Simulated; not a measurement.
**Al (Fm-3m, 1 atom in the cell): phonon inputs changed**

Which inputs matter for the phonons of Al (Fm-3m, 1 atom in the cell), and which break the run?

Program: an electronic-structure code. Level of theory: DFT LDA, scalar-relativistic, plane waves, norm-conserving pseudopotentials. Results are calculated unless marked as measured.

**1. Starting point**

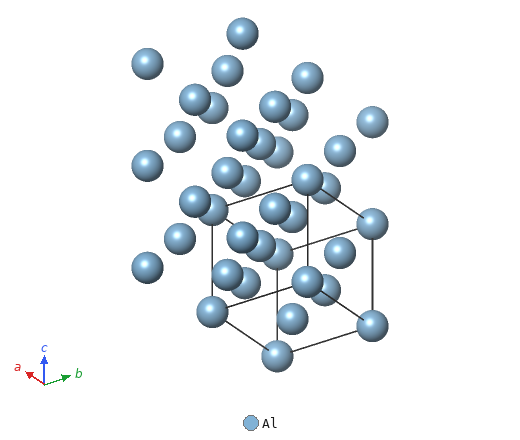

The cell as given, from a free direction (aluminium light blue). 2×1×2 cells are drawn. This picture shows the conventional cell, with its axes. Some periodic images of atoms are drawn too.

Structure file:

```cif
data_structure
_symmetry_space_group_name_H-M 'Fm-3m'
_symmetry_Int_Tables_number 225
_cell_length_a 3.9778
_cell_length_b 3.9778
_cell_length_c 3.9778
_cell_angle_alpha 90.000
_cell_angle_beta 90.000
_cell_angle_gamma 90.000
_cell_volume 62.94
loop_
_atom_site_label
_atom_site_type_symbol
_atom_site_symmetry_multiplicity
_atom_site_Wyckoff_symbol
_atom_site_fract_x
_atom_site_fract_y
_atom_site_fract_z
_atom_site_occupancy
Al1 Al 4 a 0.00000 0.00000 0.00000 1
```

**2. Phonons on a q mesh**

The cell comes from relaxations at this level that are not shown. Stability and thermal properties need the whole zone. Linear response on a 4×4×4 q mesh gives force constants as far as a supercell of that size would.

Input file input.yaml:

```yaml
crystal:
  lattice:
    - [0.0, 1.9888943898, 1.9888943898]
    - [1.9888943898, 0.0, 1.9888943898]
    - [1.9888943898, 1.9888943898, 0.0]
  atoms:
    - { symbol: Al, position: [0.0, 0.0, 0.0] }
kpoints:
  mp_grid: { grid: [20, 20, 20] }
hamiltonian:
  xc: lda
  pseudopotentials: { kind: nc }
scf:
  occupations: { method: methfessel_paxton, width: 0.2 }
output:
  eigenvalues: true
phonons:
  method: dfpt
  qmesh: [4, 4, 4]
  temperatures: { t_max: 1000, t_step: 50 }
  qpath:
    path:
      - [[0.0, 0.0, 0.0], [0.5, 0.0, 0.5], [0.625, 0.25, 0.625]]
      - [[0.375, 0.375, 0.75], [0.0, 0.0, 0.0], [0.5, 0.5, 0.5], [0.5, 0.25, 0.75], [0.5, 0.0, 0.5]]
    npoints: 10
```

Started as:

```
$ dft run input.yaml --threads 4 --pin off --max-ram 10240MiB --backend cpu --events-out ev --progress --plain --runs-dir out
```

Log:

```text
Engine: dft, aarch64-unknown-linux-gnu
Pseudopotentials: kind: nc
Pseudopotential: Al, nc, valence charge 3, recommended cutoff 598.650497 eV (normal), Al.nc.paw (PseudoDojo's, or run here from an input of PseudoDojo's: the run reads no file of this project's for it)
Functional definition: SPW92
  exchange = slater_x
  correlation = pw_c
Crystal: 1 atoms, lattice volume = 15.735 Å³
Basis set: ecut = 598.650497 eV, 531 PW (Γ), exchange–correlation on 48×48×48 points (8 copies of the dense FFT grid, shifted against one another)
Bands: 6, of which v1, the nominal top of the filled ones, is band 2 counted from 1 (1 counted from 0)
Symmetry: 48 space group operations
k-points: 256 of 8000
Non-local potential: Al, projectors of the file, l = 0: 2, l = 1: 2, l = 2: 2
Initial density: superposition of atomic densities (chi_scale 0.1, normalization cell)
Initial wavefunctions: pseudopotential atomic-orbital guess
Functional: x = slater, c = lda
SCF iter   1: F=—  HF=-64.330390 eV  |F-HF|=—  |Δ(HF+E_count)|=         —  Δρ=2.22e-2  dr2=7.44e-2  ethr=3.10e-3  ⟨swp⟩=5.4  Hψ=14618  notcnv=0
preconditioner: auto → none  [metal: Δε(μ)=0.020 eV  Ē_g=13.589 eV  σ=0.200 eV  W_gap=0.08  n_scr=0 (ndim 8)  ℏωp=16.2 eV  f_vac=0.000  D(μ)=0.43/eV (n_scr^D=0)]
SCF iter   2: F=—  HF=-64.309847 eV  |F-HF|=—  |Δ(HF+E_count)|=   2.05e-2  S|Δr|=    0.00e0  Δρ=1.04e-2  dr2=1.62e-2  ethr=2.48e-3  ⟨swp⟩=1.0  Hψ=3584  notcnv=0
SCF iter   3: F=—  HF=-64.304275 eV  |F-HF|=—  |Δ(HF+E_count)|=   5.57e-3  S|Δr|=    0.00e0  Δρ=2.17e-4  dr2=7.18e-6  ethr=5.41e-4  ⟨swp⟩=1.0  Hψ=1430  notcnv=0
SCF iter   4: F=—  HF=-64.304288 eV  |F-HF|=—  |Δ(HF+E_count)|=   1.29e-5  S|Δr|=    0.00e0  Δρ=2.44e-5  dr2=3.15e-8  ethr=2.39e-7  ⟨swp⟩=2.7  Hψ=2052  notcnv=0
SCF iter   5: F=—  HF=-64.304288 eV  |F-HF|=—  |Δ(HF+E_count)|=   1.29e-7  S|Δr|=    0.00e0  Δρ=4.89e-6  dr2=1.01e-9  ethr=1.05e-9  ⟨swp⟩=1.6  Hψ=1596  notcnv=0  defer=2
SCF iter   6: F=-64.304288 eV  HF=-64.304288 eV  |F-HF|=1.99e-13  |Δ(HF+E_count)|=  6.01e-10  S|Δr|=    0.00e0  Δρ=9.33e-8  dr2=1.23e-12  ethr=1.00e-12  ⟨swp⟩=7.5  Hψ=9451  notcnv=0
SCF 1 converged in 6 iterations: F = -64.304288 eV  dr2 = 1.23e-12
NSCF: frozen V_eff on 256 k-points
WARN: eigensolver did not converge in 20 slots of this pass, the one above among them; of largest residual over every band (k=174): 1 band(s) unlocked (lowest unlocked band 5, counted from 0; max residual 5.08e-2 eV among the unlocked bands, 5.08e-2 eV over every band); of lowest unlocked band (k=1): band 5
NSCF: frozen V_eff on 641 k-points
DFPT response loops at q = (0, 0, 0) (fractional): preconditioner auto → Kerker (q_TF=auto, 2.070 Å⁻¹) (partly filled bands, converged f_vac=0.000); β = 1.00, the filter's whole step (`scf.mixing.beta` (0.50) is not read by the response loops under this deck's `scf.mixing.preconditioner`; to damp them name `kerker` or `kerker_dos`, under which they read `scf.mixing.beta`, and type it under 1.00, their step now; both keys bind the ground state too); Broyden in place of MSR1
NSCF: frozen V_eff on 8400 k-points
DFPT response loops at q = (0, 0, 0.25) (fractional): mixed as the last ones told, above
NSCF: frozen V_eff on 4224 k-points
DFPT response loops at q = (0, 0, -0.5) (fractional): mixed as the last ones told, above
NSCF: frozen V_eff on 4420 k-points
DFPT response loops at q = (0, 0.25, 0.25) (fractional): mixed as the last ones told, above
NSCF: frozen V_eff on 16000 k-points
DFPT response loops at q = (0, 0.25, -0.5) (fractional): mixed as the last ones told, above
NSCF: frozen V_eff on 8400 k-points
DFPT response loops at q = (0, 0.25, -0.25) (fractional): mixed as the last ones told, above
NSCF: frozen V_eff on 2332 k-points
DFPT response loops at q = (0, -0.5, -0.5) (fractional): mixed as the last ones told, above
NSCF: frozen V_eff on 4420 k-points
DFPT response loops at q = (0.25, -0.5, -0.25) (fractional): mixed as the last ones told, above
SCF converged after 6 iterations
Stability not checked: this state was not tested for a lower state beside it, because cold or Methfessel-Paxton smearing, or corrected tetrahedra, fill the levels in a way that the test cannot read (fill_not_monotonic; see scf.lower_state_search)
Free energy (F): -64.304288 eV
Harris-Foulkes:  -64.304288 eV  (|F-HF|=1.99e-13)
Internal energy: -64.303932 eV  (E = F + TS)
E sigma→0 (E₀):  -64.304199 eV
Entropy (-TS):   -0.000356 eV (-0.356 meV/atom)
Fermi energy:    8.258902 eV
--- Per-component energies (eV) ---
  E_band       = 10.994367
  E_kinetic    = 24.068851
  E_local      = 5.166656  (includes V_loc(G=0)·N_el)
  E_nonlocal   = 11.651820
  E_hartree    = 0.100596
  E_xc         = -30.604191
  E_vxc        = -30.094151  (∫ρ·V_xc dr)
  E_ewald      = -74.687663
  E_smearing   = -0.000356  (= −TS)
  E_closure    = -0.000000  (closes the sum)
  Σ components = -64.304288   (vs F -64.304288, Δ=0.00e0)
--- Band table (eV; the first three rows and the last of 256) ---
  k-point 0: bands = ["-3.2285", "21.0452", "21.0452", "21.0452", "22.6776", "22.6776"]
  k-point 1: bands = ["-3.1586", "19.7504", "20.7951", "20.7951", "23.0352", "23.0352"]
  k-point 2: bands = ["-2.9489", "17.7408", "20.3438", "20.3438", "23.3645", "23.7908"]
  k-point 255: bands = ["7.3205", "7.3205", "8.3409", "9.4537", "24.3764", "24.3764"]
--- Phonons (Γ-DFPT): 1 representative perturbation + reference (Σ response iterations 2) ---
  ASR residual: 2.345e-5 → 0.000e0 eV/Å²; symmetrization residual: 1.016e-20 eV/Å²
  ASR residual per site (eV/Å²): 2.35e-5
  Γ frequencies (cm⁻¹): 0.00 0.00 0.00
--- Phonons (arbitrary-q DFPT): 8 irreducible q on the 4×4×4 mesh ---
  q = [0.0000, 0.0000, 0.0000] (star 1, of the zone-centre solve; hermiticity 1.73e-26, symmetrization 8.67e-16): -0.00 -0.00 0.00
  q = [0.0000, 0.0000, 0.2500] (star 8, 1 solved perturbation on 4200 of 8000 k-point pairs; hermiticity 1.32e-15, symmetrization 8.38e-15, the responses' own estimated error 5.6e-5 eV/Å²): 114.44 114.44 235.68
  q = [0.0000, 0.0000, -0.5000] (star 4, 1 solved perturbation on 2112 of 8000 k-point pairs; hermiticity 7.93e-11, symmetrization 3.96e-11, the responses' own estimated error 6.8e-5 eV/Å²): 142.90 142.90 331.79
  q = [0.0000, 0.2500, 0.2500] (star 6, 2 solved perturbations in 3420 linear systems a pass and spin channel, the states on 2210 of 8000 k-point pairs; hermiticity 3.38e-16, symmetrization 1.96e-15, the responses' own estimated error 6.2e-5 eV/Å²): 141.85 141.85 243.69
  q = [0.0000, 0.2500, -0.5000] (star 24, 2 solved perturbations in 12200 linear systems a pass and spin channel, the states on 8000 of 8000 k-point pairs; hermiticity 5.36e-8, symmetrization 8.54e-10, the responses' own estimated error 9.3e-5 eV/Å²): 177.24 224.65 298.51
  q = [0.0000, 0.2500, -0.2500] (star 12, 2 solved perturbations in 6410 linear systems a pass and spin channel, the states on 4200 of 8000 k-point pairs; hermiticity 1.54e-15, symmetrization 1.02e-15, the responses' own estimated error 9.0e-5 eV/Å²): 159.83 221.37 282.91
  q = [0.0000, -0.5000, -0.5000] (star 3, 2 solved perturbations in 1807 linear systems a pass and spin channel, the states on 1166 of 8000 k-point pairs; hermiticity 1.03e-10, symmetrization 1.38e-10, the responses' own estimated error 1.0e-4 eV/Å²): 199.11 199.11 330.49
  q = [0.2500, -0.5000, -0.2500] (star 6, 2 solved perturbations in 3326 linear systems a pass and spin channel, the states on 2210 of 8000 k-point pairs; hermiticity 2.80e-9, symmetrization 1.40e-9, the responses' own estimated error 1.2e-4 eV/Å²): 223.42 273.96 273.96
  sum rule: each row above includes the acoustic sum rule's correction from the zone centre's row sums; it moved no ω² by more than (0.49 cm⁻¹)²
  mesh force constants: q→R imaginary residual 0.00e0; ASR residual 2.345e-5 → 0.000e0 eV/Å²; symmetrization residual 2.665e-15 eV/Å²
  interpolated dispersion: 62 rows × 3 modes
  density of states and harmonic sums: on the 28×28×28 q-mesh, interpolated from the force constants of a 4×4×4 supercell (no non-analytic term)
  largest difference from the sums on the solved wave vectors: F 9.36e-3 eV, S 1.34e-5 and C_V 4.03e-6 eV/K
  zero-point energy: 0.039843 eV/cell   skipped modes (ω ≤ 0): 3   left out of the sums: 4.56e-5 of the cell's modes: C_V's classical limit lies that fraction below 3 k_B per atom; for a crystal, a wire or a layer, F and S can be off by more, and a phonons.interpolated_qmesh denser along its periods is the remedy for the sampling
```

Run time: 41 s. Hardware: 4 threads of Arm Neoverse V2, shared host; peak memory 3.4 GiB; 2.5 min of CPU time.

Reading the cycles: dr2 is the Hartree energy of the density residual (eV), the measure of convergence; HF is the Harris–Foulkes estimate of the energy, which meets the free energy F at convergence.

Numbers from this step:

* volume per atom: 15.73 Å³
* gap on the k-mesh: 0 eV
* sum-rule residual before enforcement: 2.35e-5 eV/Å²
* lowest frequency on the path: 0 cm⁻¹
* highest frequency on the path or at a solved wavevector: 331.8 cm⁻¹
* mean frequency: 214.3 cm⁻¹
* Debye temperature (second moment): 415 K
* logarithmic mean frequency: 203.9 cm⁻¹
* lowest mode on the q mesh (acoustic modes at Γ apart): 114.4 cm⁻¹
* zero-point energy per atom: 39.84 meV
* heat capacity at 300 K: 22.72 J/(mol atoms K)
* vibrational entropy at 300 K: 26.66 J/(mol atoms K)

Frequencies (cm⁻¹) solved at each irreducible wavevector; negative means imaginary. Frequencies by wavevector, by row:

```csv
q in reciprocal lattice units,star,mode 1,mode 2,mode 3
0 0 0,1,0,0,0
0 0 0.25,8,114.4,114.4,235.7
0 0 -0.5,4,142.9,142.9,331.8
0 0.25 0.25,6,141.8,141.8,243.7
0 0.25 -0.5,24,177.2,224.7,298.5
0 0.25 -0.25,12,159.8,221.4,282.9
0 -0.5 -0.5,3,199.1,199.1,330.5
0.25 -0.5 -0.25,6,223.4,274,274
```

Symmetry leaves 8 wavevectors to solve. The lowest mode among them, the acoustic zeros apart, lies at q = (0, 0, 0.25) and is real, 114 cm⁻¹.

**3. Test: fixed occupations**

The change under test: fixed occupations. Fixed occupations suit insulators. Against the base run the input also has a 2×2×2 q mesh and a cap on SCF iterations.

input.yaml: that of step 2 with these lines changed.

```diff
@@ -13,3 +13,4 @@
 scf:
-  occupations: { method: methfessel_paxton, width: 0.2 }
+  occupations: { method: fixed }
+  max_iter: 70
 output:
@@ -18,3 +19,3 @@
   method: dfpt
-  qmesh: [4, 4, 4]
+  qmesh: [2, 2, 2]
   temperatures: { t_max: 1000, t_step: 50 }
```

Log:

```text
Error: inconsistent input (scf.occupations.method, magnetization): a σ = 0 step fill (method: fixed, or a smearing width below the step floor) cannot realise an odd electron count (3) without a locked total moment — the per-k integer fill puts the same N_el/2 bands in each spin channel; set magnetization.spin_polarized: true with magnetization.spin_locking.lock_magnetization: hard and an odd magnetization.initial_magnetization (the unpaired electron then fills one channel), or use a smearing method with a finite width, such as fermi_dirac
```

The job ended after 0.03 s (4 threads; peak memory 0.069 GiB).

The input was rejected at the start.

The program's message: “Error: inconsistent input (scf.occupations.method, magnetization): a σ = 0 step fill (method: fixed, or a smearing width below the step floor) cannot realise an odd electron count (3) without a locked …”

The fault put into the input: fixed occupations on a metal.

**4. Test: response accuracy high**

The change under test: response accuracy high. The key sets when the response loops end. Against the base run the input also has a 2×2×2 q mesh.

input.yaml: that of step 3 with these lines changed.

```diff
@@ -13,4 +13,3 @@
 scf:
-  occupations: { method: fixed }
-  max_iter: 70
+  occupations: { method: methfessel_paxton, width: 0.2 }
 output:
@@ -26 +25,2 @@
     npoints: 10
+  response_accuracy: high
```

Log:

```text
[...]
Crystal: 1 atoms, lattice volume = 15.735 Å³
Basis set: ecut = 598.650497 eV, 531 PW (Γ), exchange–correlation on 48×48×48 points (8 copies of the dense FFT grid, shifted against one another)
Bands: 6, of which v1, the nominal top of the filled ones, is band 2 counted from 1 (1 counted from 0)
Symmetry: 48 space group operations
k-points: 256 of 8000
[...]
SCF iter   1: F=—  HF=-64.330390 eV  |F-HF|=—  |Δ(HF+E_count)|=         —  Δρ=2.22e-2  dr2=7.44e-2  ethr=3.10e-3  ⟨swp⟩=5.4  Hψ=14618  notcnv=0
[...]
SCF iter   6: F=-64.304288 eV  HF=-64.304288 eV  |F-HF|=1.99e-13  |Δ(HF+E_count)|=  6.01e-10  S|Δr|=    0.00e0  Δρ=9.33e-8  dr2=1.23e-12  ethr=1.00e-12  ⟨swp⟩=7.5  Hψ=9451  notcnv=0
SCF 1 converged in 6 iterations: F = -64.304288 eV  dr2 = 1.23e-12
NSCF: frozen V_eff on 256 k-points
[...]
SCF converged after 6 iterations
[...]
Free energy (F): -64.304288 eV
[...]
Internal energy: -64.303932 eV  (E = F + TS)
E sigma→0 (E₀):  -64.304199 eV
Entropy (-TS):   -0.000356 eV (-0.356 meV/atom)
Fermi energy:    8.258902 eV
[...]
--- Band table (eV; the first three rows and the last of 256) ---
[...]
ASR residual: 2.290e-5 → 0.000e0 eV/Å²; symmetrization residual: 1.016e-20 eV/Å²
  ASR residual per site (eV/Å²): 2.29e-5
  Γ frequencies (cm⁻¹): 0.00 0.00 0.00
--- Phonons (arbitrary-q DFPT): 3 irreducible q on the 2×2×2 mesh ---
[...]
interpolated dispersion: 62 rows × 3 modes
[...]
```

Wall time 8.2 s (4 threads); peak memory 1.2 GiB.

Numbers from this step:

```
sum-rule residual before enforcement                  : 2.29e-5 eV/Å²
mean frequency                                        : 210.1 cm⁻¹
lowest mode on the q mesh (acoustic modes at Γ apart) : 142.9 cm⁻¹
```

Frequencies (cm⁻¹) solved at each irreducible wavevector; negative means imaginary. Frequencies by wavevector, by row:

```csv
q in reciprocal lattice units,star,mode 1,mode 2,mode 3
0 0 0,1,0,0,0
0 0 -0.5,4,142.9,142.9,331.8
0 -0.5 -0.5,3,199.1,199.1,330.5
```

With response accuracy high the modes at the wavevectors that both meshes hold move by less than 0.1 cm⁻¹.

(Part 1 of 2 ends here.)

[Logs are printed without paths, hosts, clocks, repeated set-up lines and the standing remarks that a program may print on its own settings, such as how far it seeks lower states.]

[Hosts, paths, dates, database ids (printed as entryN), source tags and the programs' standing remarks are cut or masked in the printed files.]
